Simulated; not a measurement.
Geometry relaxation, with input and output: AlCu₃

The run: geometry relaxation of AlCu₃ (Pm-3m, 8 atoms in the cell). Method and program: DFT r2SCAN, scalar-relativistic, plane waves, PAW, no spin polarisation.

The structure derives from a Materials Project entry. It belongs to a series of runs on one base structure; here: 0 of 6 Cu sites taken by Tl, cell and atoms relaxed. Figures and captions count atoms from 1; the log counts them from 0 in places.

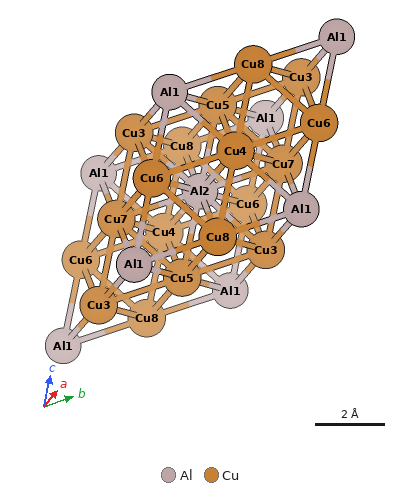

Figure 1. The input geometry (ball-and-stick view of the cell of the calculation, seen at an oblique angle; atoms are numbered from 1 in the order of the input). An atom can appear more than once, as a periodic image.

Input file
```yaml
crystal:
  lattice:
    - [-3.6418163312, 3.6418163312, 0.0]
    - [0.0, 3.6418163312, -3.6418163312]
    - [-3.6418163312, 0.0, -3.6418163312]
  atoms:
    - { symbol: Al, position: [0.0, 0.0, 0.0] }
    - { symbol: Al, position: [0.5, 0.5, 0.5] }
    - { symbol: Cu, position: [0.5, 0.0, 0.0] }
    - { symbol: Cu, position: [0.0, 0.5, 0.5] }
    - { symbol: Cu, position: [0.5, 0.5, 0.0] }
    - { symbol: Cu, position: [0.0, 0.0, 0.5] }
    - { symbol: Cu, position: [0.5, 0.0, 0.5] }
    - { symbol: Cu, position: [0.0, 0.5, 0.0] }
basis:
  ecutwfc: 500
kpoints:
  mp_grid: { grid: [8, 8, 8] }
hamiltonian:
  xc: r2scan
scf:
  occupations: { method: gaussian, width: 0.1 }
output:
  forces: true
  stress: true
  eigenvalues: true
relax:
  adjacent_minimum: "off"
  f_tol: 0.015
  max_steps: 60
  cell: { stress_tol: 0.15 }
```

Hardware: 1 thread of Intel Xeon @ 2.50GHz (Skylake/Cascade Lake), 189 GiB of memory available, shared host.

Command:
```bash
dft run input.yaml --threads 1 --pin off --max-ram 2560MiB --backend cpu --events-out ev --progress --plain --runs-dir out
```

Log
```
Engine: dft, x86_64-unknown-linux-gnu
Pseudopotentials: kind: paw
Pseudopotential: Al, paw, valence charge 3, recommended cutoff 500 eV (meta_gga), Al.paw
Pseudopotential: Cu, paw, valence charge 19, recommended cutoff 500 eV (meta_gga), Cu.paw
Functional definition: r2SCAN
  parameter k0 = 0.174
  parameter k1 = 0.065
  parameter a1 = 4.9479
  exchange = r2scan_x(k0 = k0, k1 = k1, a1 = a1)
  correlation = r2scan_c
Crystal: 8 atoms, lattice volume = 96.602 Å³
Basis set: ecut = 500 eV, 2445 PW (Γ), exchange–correlation on 160×160×160 points (64 copies of the dense FFT grid, shifted against one another)
Bands: 72, of which v1, the nominal top of the filled ones, is band 60 counted from 1 (59 counted from 0)
Symmetry: 96 space group operations
Space group: Pm-3m (ITA 221), of the structure as read, at distance tolerance 4.6e-5 Å
k-points: 29 of 512
Non-local potential: Al, projectors of the file, l = 0: 2, l = 1: 2, l = 2: 1
Non-local potential: Cu, projectors of the file, l = 0: 3, l = 1: 2, l = 2: 3, l = 3: 1
PAW form: soft (Blöchl's): semilocal exchange-correlation on the pseudo side does not see the compensation charge
PAW frozen core: Al, regenerated for the run's functional (the file was generated under x = pbe(κ = 0.804, μ = 0.2195149727645171), c = pbe(β = 0.06672455060314922))
PAW frozen core: Cu, regenerated for the run's functional (the file was generated under x = pbe(κ = 0.804, μ = 0.2195149727645171), c = pbe(β = 0.06672455060314922))
PAW one-centre angular grid: Al, 302 points (default); XC on 160 Gauss nodes
PAW one-centre angular grid: Cu, 590 points (default); XC on 160 Gauss nodes
Initial density: superposition of atomic densities (neutral atoms: chi_scale 0, normalization atom), corrected by the library's trained network
Initial wavefunctions: pseudopotential atomic-orbital guess
Functional: x = r2scan, c = r2scan; τ floored in thin density (d = 2e-4 eV/Å³)
SCF iter   1: F=—  HF=-40869.900839 eV  |F-HF|=—  |Δ(HF+E_count)|=         —  Δρ=3.87e-2  dr2=8.73e-1  dr2_τ=1.58e-2  ethr=1.77e-3  ⟨swp⟩=5.0  Hψ=7427  notcnv=0  defer=18
preconditioner: auto → Kerker (q_TF=auto, 2.829 Å⁻¹)  [metal: Δε(μ)=0.037 eV  Ē_g=9.484 eV  σ=0.100 eV  W_gap=0.20  n_scr=26 (ndim 8)  ℏωp=32.1 eV  f_vac=0.000  D(μ)=2.25/eV (n_scr^D=14)]
SCF iter   2: F=—  HF=-40869.855847 eV  |F-HF|=—  |Δ(HF+E_count)|=   4.50e-2  Δρ=1.55e-2  dr2=9.75e-2  dr2_τ=7.66e-3  ethr=7.28e-4  ⟨swp⟩=2.0  Hψ=3576  notcnv=0  defer=140
SCF iter   3: F=—  HF=-40869.786086 eV  |F-HF|=—  |Δ(HF+E_count)|=   6.98e-2  Δρ=8.09e-3  dr2=5.35e-2  dr2_τ=2.40e-4  ethr=8.12e-5  ⟨swp⟩=2.2  Hψ=3819  notcnv=0  defer=140
SCF iter   4: F=—  HF=-40869.772262 eV  |F-HF|=—  |Δ(HF+E_count)|=   1.38e-2  Δρ=1.27e-3  dr2=1.97e-3  dr2_τ=3.94e-5  ethr=4.46e-5  ⟨swp⟩=1.2  Hψ=2411  notcnv=0  defer=140
SCF iter   5: F=—  HF=-40869.773265 eV  |F-HF|=—  |Δ(HF+E_count)|=   1.00e-3  Δρ=5.83e-4  dr2=5.06e-4  dr2_τ=4.21e-6  ethr=1.64e-6  ⟨swp⟩=2.0  Hψ=3034  notcnv=0  defer=140
SCF iter   6: F=—  HF=-40869.773175 eV  |F-HF|=—  |Δ(HF+E_count)|=   9.00e-5  Δρ=2.41e-4  dr2=5.41e-5  dr2_τ=2.39e-7  ethr=4.21e-7  ⟨swp⟩=2.0  Hψ=2952  notcnv=0  defer=140
SCF iter   7: F=—  HF=-40869.773161 eV  |F-HF|=—  |Δ(HF+E_count)|=   1.37e-5  Δρ=4.58e-5  dr2=1.32e-6  dr2_τ=1.53e-8  ethr=4.51e-8  ⟨swp⟩=2.0  Hψ=2923  notcnv=0  defer=140
SCF iter   8: F=-40869.773162 eV  HF=-40869.773162 eV  |F-HF|=5.81e-9  |Δ(HF+E_count)|=   1.96e-7  Δρ=8.49e-6  dr2=7.39e-8  dr2_τ=4.28e-10  ethr=8.33e-11  ⟨swp⟩=6.6  Hψ=8951  notcnv=0
SCF 1 converged in 8 iterations: F = -40869.773162 eV  dr2 = 7.39e-8
  greatest PAW one-centre occupation: 1.000 electrons in one spin orbital (limit 2), on the Cu atom at site 7 (counted from 0), in its partial waves of l = 0
relax step   1: F+E_penalty+E_count = -40869.77316154 eV  Δ(F+E_penalty+E_count) = +0.000e0 eV  max|allowed force component| = 1.018e-28 eV/Å  Δτ_max = 0.0000 Å  P = +0.007 GPa  Ω = 96.602 Å³  (8 SCF iters, dr2 threshold 1.00e-7 eV, accepted)
Initial density: handed on by an earlier stage of this run
Initial wavefunctions: pseudopotential atomic-orbital guess (no wavefunctions were taken with the density)
iter 1 solved again at ethr=1.85e-8 eV; its pass at ethr=3.10e-3 eV (dr2=2.23e-5 eV) is discarded
SCF iter   1: F=—  HF=-40869.773163 eV  |F-HF|=—  |Δ(HF+E_count)|=         —  Δρ=8.46e-6  dr2=7.36e-8  dr2_τ=4.23e-10  ethr=1.85e-8  ⟨swp⟩=3.0  Hψ=12535  notcnv=0
preconditioner: auto → Kerker (q_TF=auto, 2.829 Å⁻¹)  [metal: Δε(μ)=0.029 eV  Ē_g=9.270 eV  σ=0.100 eV  W_gap=0.16  n_scr=26 (ndim 8)  ℏωp=32.1 eV  f_vac=0.002  D(μ)=2.41/eV (n_scr^D=14)]
SCF iter   2: F=—  HF=-40869.773162 eV  |F-HF|=—  |Δ(HF+E_count)|=   1.06e-6  Δρ=4.61e-6  dr2=2.81e-8  dr2_τ=3.41e-10  ethr=6.13e-11  ⟨swp⟩=2.1  Hψ=3657  notcnv=0
SCF iter   3: F=—  HF=-40869.773162 eV  |F-HF|=—  |Δ(HF+E_count)|=   1.38e-8  Δρ=5.70e-6  dr2=2.95e-8  dr2_τ=1.46e-10  ethr=2.34e-11  ⟨swp⟩=2.0  Hψ=3129  notcnv=0
SCF iter   4: F=—  HF=-40869.773162 eV  |F-HF|=—  |Δ(HF+E_count)|=   5.14e-9  Δρ=1.92e-6  dr2=2.59e-9  dr2_τ=2.10e-11  ethr=2.34e-11  ⟨swp⟩=2.0  Hψ=3138  notcnv=0
SCF iter   5: F=-40869.773162 eV  HF=-40869.773162 eV  |F-HF|=8.73e-11  |Δ(HF+E_count)|=  3.27e-10  Δρ=3.57e-7  dr2=1.66e-10  dr2_τ=4.52e-12  ethr=1.00e-12  ⟨swp⟩=3.0  Hψ=7579  notcnv=0
SCF 2 converged in 5 iterations: F = -40869.773162 eV  dr2 = 1.66e-10
relax step   2: F+E_penalty+E_count = -40869.77316158 eV  Δ(F+E_penalty+E_count) = -3.358e-8 eV  max|allowed force component| = 6.925e-29 eV/Å  Δτ_max = 0.0000 Å  P = +0.007 GPa  Ω = 96.602 Å³  stress off target by 6.94e-3 GPa  SCF on the basis re-selected at this cell (its energy is not comparable with the rows above)  (5 SCF iters)
```

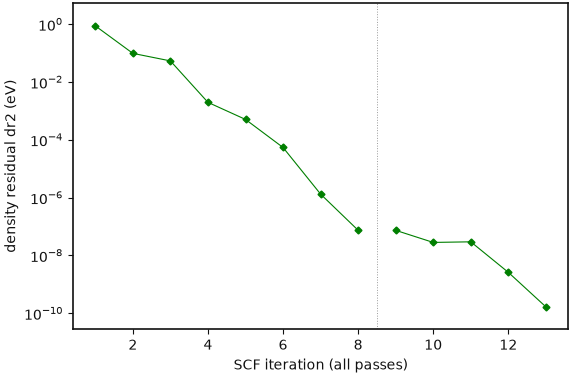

Figure 2. Convergence of the self-consistent field: density residual dr2 against the SCF iteration. The dotted lines part the SCF passes of the relaxation: geometry steps, rejected trials and re-solves on a re-selected basis. The passes take 8 and 5 iterations.

```
basis re-selected at this cell: Δ(F+E_penalty+E_count) = -3.358e-8 eV, ΔP = +0.000 GPa vs the last step (what re-selecting the basis moved, of the pressure what is left beyond the Pulay correction that the steps carried, after the strain that the cell walked since its last selection, with what the two solves' SCF thresholds leave and, on support functions, any second-order correction that the steps lacked; it is no measure of the basis error at this ecutwfc). This SCF's stress stands 6.94e-3 GPa from its target on what of the cell is left free (relax.cell.stress_tol is 1.50e-1 GPa) and its largest allowed force component is 6.92e-29 eV/Å (relax.f_tol is 1.50e-2 eV/Å): within both
SCF converged after 5 iterations
Free energy (F): -40869.773162 eV
Harris-Foulkes:  -40869.773162 eV  (|F-HF|=8.73e-11)
Internal energy: -40869.761132 eV  (E = F + TS)
E sigma→0 (E₀):  -40869.767147 eV
Entropy (-TS):   -0.012029 eV (-1.504 meV/atom)
Fermi energy:    15.333373 eV
--- Per-component energies (eV) ---
  E_band       = -2473.876804
  E_kinetic    = 1848.437634
  E_local      = -27960.826211  (includes V_loc(G=0)·N_el)
  E_nonlocal   = 2380.816323
  E_hartree    = 12477.898922
  E_xc         = -580.416790
  E_vxc        = -818.110233  (∫ρ·V_xc dr)
  E_paw        = -11006.421630  (= ΣΔE_a)
  E_vpaw       = -2937.746867  (= ΣTr[D̂ρ^β])
  E_aug_tail   = 0.000853  (compensation charges beyond the density's cutoff)
  E_vtau       = 57.753618  (kinetic-family band-sum trace: ∫τ·v_τ [+ j·A + Jᵃ·Aᵃ] dr)
  E_ewald      = -18027.323369
  E_core_change = -1.926864  (= ΣΔE_core)
  E_smearing   = -0.012029  (= −TS)
  E_closure    = -0.000000  (closes the sum)
  Σ components = -40869.773162   (vs F -40869.773162, Δ=0.00e0)
--- Forces (eV/Å), atoms counted from 1 ---
  atom   1  Al     0.00000000     0.00000000     0.00000000
  atom   2  Al     0.00000000     0.00000000    -0.00000000
  atom   3  Cu    -0.00000000    -0.00000000     0.00000000
  atom   4  Cu    -0.00000000     0.00000000    -0.00000000
  atom   5  Cu    -0.00000000    -0.00000000     0.00000000
  atom   6  Cu    -0.00000000    -0.00000000     0.00000000
  atom   7  Cu    -0.00000000    -0.00000000     0.00000000
  atom   8  Cu    -0.00000000    -0.00000000    -0.00000000
  max |Σ_I F_I| component: 4.73e-28 eV/Å
--- Stress (GPa, compression-positive) ---
        0.006943       0.000000       0.000000
       -0.000000       0.006943       0.000000
       -0.000000       0.000000       0.006943
  P = ⅓ Tr σ = 0.0069 GPa (0.069 kbar)
--- Band table (eV; the first three rows and the last of 29) ---
  k-point 0: bands = ["-101.7898", "-101.7814", "-101.7814", "-101.7814", "-101.7773", "-101.7773", "-57.6624", "-57.6624", "-57.6624", "-57.6473", "-57.6473", "-57.6473", "-57.6282", "-57.6282", "-57.6282", "-57.6044", "-57.6044", "-57.6044", "-57.5828", "-57.5157", "-57.5157", "-57.5157", "-57.4970", "-57.4970", "4.0350", "8.5592", "9.6539", "9.9720", "9.9720", "9.9720", "10.2286", "10.2286", "10.5461", "10.5461", "10.5461", "11.4840", "11.4840", "11.4840", "12.0010", "12.0010", "12.0010", "12.0404", "12.0404", "12.0404", "12.0610", "12.0610", "12.0610", "12.2195", "12.2195", "12.6091", "12.6091", "12.8486", "12.9378", "12.9378", "12.9378", "13.1231", "13.1231", "13.1231", "13.7239", "14.8954", "14.8954", "14.8954", "16.7738", "17.1190", "17.1190", "17.1190", "19.7797", "19.7797", "20.7382", "26.3885", "26.3885", "26.3885"]
  k-point 1: bands = ["-101.7894", "-101.7817", "-101.7813", "-101.7813", "-101.7774", "-101.7774", "-57.6615", "-57.6612", "-57.6612", "-57.6477", "-57.6459", "-57.6459", "-57.6289", "-57.6289", "-57.6273", "-57.6056", "-57.6056", "-57.6053", "-57.5806", "-57.5184", "-57.5153", "-57.5153", "-57.4981", "-57.4981", "4.1776", "8.5431", "9.6945", "9.7625", "10.0070", "10.0070", "10.2338", "10.2338", "10.5401", "10.5816", "10.5816", "11.4263", "11.4263", "11.5231", "11.5315", "11.7114", "11.7114", "11.8947", "11.9959", "11.9959", "12.1166", "12.1166", "12.2538", "12.3689", "12.3689", "12.5835", "12.5835", "12.8068", "12.9318", "12.9318", "12.9410", "13.0952", "13.1937", "13.1937", "13.5447", "14.7905", "14.8855", "14.8855", "17.0187", "17.2476", "17.2476", "18.0716", "20.2025", "20.2025", "21.1486", "25.2854", "25.6440", "25.6440"]
  k-point 2: bands = ["-101.7885", "-101.7826", "-101.7808", "-101.7808", "-101.7779", "-101.7779", "-57.6591", "-57.6578", "-57.6578", "-57.6488", "-57.6431", "-57.6431", "-57.6300", "-57.6300", "-57.6247", "-57.6091", "-57.6091", "-57.6079", "-57.5741", "-57.5263", "-57.5141", "-57.5141", "-57.5010", "-57.5010", "4.6006", "8.2128", "9.4152", "9.8031", "10.0979", "10.0979", "10.2447", "10.2447", "10.5138", "10.6830", "10.6830", "11.1609", "11.2296", "11.2296", "11.5264", "11.5264", "11.6340", "11.6694", "11.8227", "11.9701", "11.9701", "12.1277", "12.1277", "12.3841", "12.3841", "12.4771", "12.4771", "12.5497", "12.5497", "12.6631", "12.9503", "13.0462", "13.6786", "13.7391", "13.7391", "14.5661", "14.8431", "14.8431", "17.6629", "17.6838", "17.6838", "20.1631", "21.3115", "21.3115", "22.2222", "23.5187", "23.6234", "23.6234"]
  k-point 28: bands = ["-101.7844", "-101.7844", "-101.7814", "-101.7814", "-101.7785", "-101.7785", "-57.6542", "-57.6542", "-57.6359", "-57.6359", "-57.6356", "-57.6356", "-57.6335", "-57.6335", "-57.6330", "-57.6330", "-57.6126", "-57.6126", "-57.5443", "-57.5443", "-57.5226", "-57.5226", "-57.5042", "-57.5042", "7.2298", "7.2298", "7.9191", "7.9191", "10.2724", "10.2724", "10.5832", "10.5832", "10.7057", "10.7057", "10.9545", "10.9545", "11.1891", "11.1891", "11.2152", "11.2152", "11.5930", "11.5930", "11.6456", "11.6456", "11.9022", "11.9022", "11.9677", "11.9677", "12.2465", "12.2465", "12.2504", "12.2504", "12.5146", "12.5146", "12.6213", "12.6213", "12.7769", "12.7769", "15.6689", "15.6689", "15.8550", "15.8550", "19.8811", "19.8811", "20.2814", "20.2814", "21.5784", "21.5784", "23.2630", "23.2630", "25.1779", "25.1779"]
--- Relaxed structure (1 steps of the walk, 1 accepted, 1 SCFs on fresh bases) ---
  F+E_penalty+E_count = -40869.77316158 eV   max|allowed force component| = 6.925e-29 eV/Å   (the final SCF, on the basis selected at the relaxed cell)
  cell:  # Å, volume = 96.6016 Å³
    - [-3.6418163312, 3.6418163312, 0.0]
    - [0.0, 3.6418163312, -3.6418163312]
    - [-3.6418163312, 0.0, -3.6418163312]
  atoms:
    - { symbol: Al, position: [0.0, 0.0, -0.0] }
    - { symbol: Al, position: [0.5, 0.5, 0.5] }
    - { symbol: Cu, position: [0.5, 0.0, 0.0] }
    - { symbol: Cu, position: [0.0, 0.5, 0.5] }
    - { symbol: Cu, position: [0.5, 0.5, 0.0] }
    - { symbol: Cu, position: [0.0, 0.0, 0.5] }
    - { symbol: Cu, position: [0.5, 0.0, 0.5] }
    - { symbol: Cu, position: [0.0, 0.5, 0.0] }
```

Trajectory as extended XYZ (Å, eV, eV/Å), 2 frames, from step=1 to step=2
```
8
Lattice="-3.6418 3.6418 0.0000 0.0000 3.6418 -3.6418 -3.6418 0.0000 -3.6418" Properties=species:S:1:pos:R:3:forces:R:3 step=1 energy=-40869.77316 pressure_GPa=0.01
Al    0.0000    0.0000    0.0000    0.0000   0.0000   0.0000
Al   -3.6418    3.6418   -3.6418    0.0000   0.0000   0.0000
Cu   -1.8209    1.8209    0.0000    0.0000   0.0000   0.0000
Cu   -1.8209    1.8209   -3.6418    0.0000   0.0000   0.0000
Cu   -1.8209    3.6418   -1.8209    0.0000   0.0000   0.0000
Cu   -1.8209    0.0000   -1.8209    0.0000   0.0000   0.0000
Cu   -3.6418    1.8209   -1.8209    0.0000   0.0000   0.0000
Cu    0.0000    1.8209   -1.8209    0.0000   0.0000   0.0000
8
Lattice="-3.6418 3.6418 0.0000 0.0000 3.6418 -3.6418 -3.6418 0.0000 -3.6418" Properties=species:S:1:pos:R:3:forces:R:3 step=2 energy=-40869.77316 pressure_GPa=0.01
Al    0.0000    0.0000    0.0000    0.0000   0.0000   0.0000
Al   -3.6418    3.6418   -3.6418    0.0000   0.0000   0.0000
Cu   -1.8209    1.8209    0.0000    0.0000   0.0000   0.0000
Cu   -1.8209    1.8209   -3.6418    0.0000   0.0000   0.0000
Cu   -1.8209    3.6418   -1.8209    0.0000   0.0000   0.0000
Cu   -1.8209    0.0000   -1.8209    0.0000   0.0000   0.0000
Cu   -3.6418    1.8209   -1.8209    0.0000   0.0000   0.0000
Cu    0.0000    1.8209   -1.8209    0.0000   0.0000   0.0000
```

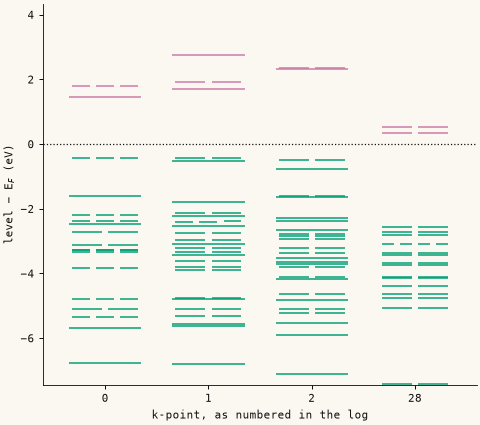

Figure 3. Kohn–Sham levels near the Fermi level (dotted) at the few k-points that the log prints; levels within 0.02 eV of each other stand side by side. The system is metallic on the full mesh.

Key numbers

- outcome: converged
- space group (tolerance 0.01 Å): Pm-3m (221)
- electrons treated: 120
- free energy: −40869.7732 eV
- Fermi energy: 15.333 eV
- gap on the k-point mesh: none (metallic)
- pressure: 0.01 GPa
- final volume: 96.60 Å³
- largest force (length of the vector) at the end: under 0.001 eV/Å
- final cell: a = 5.150 Å, b = 5.150 Å, c = 5.150 Å, α = 60.00°, β = 60.00°, γ = 60.00°
- wall time: 96 s
- peak memory: 0.79 GiB
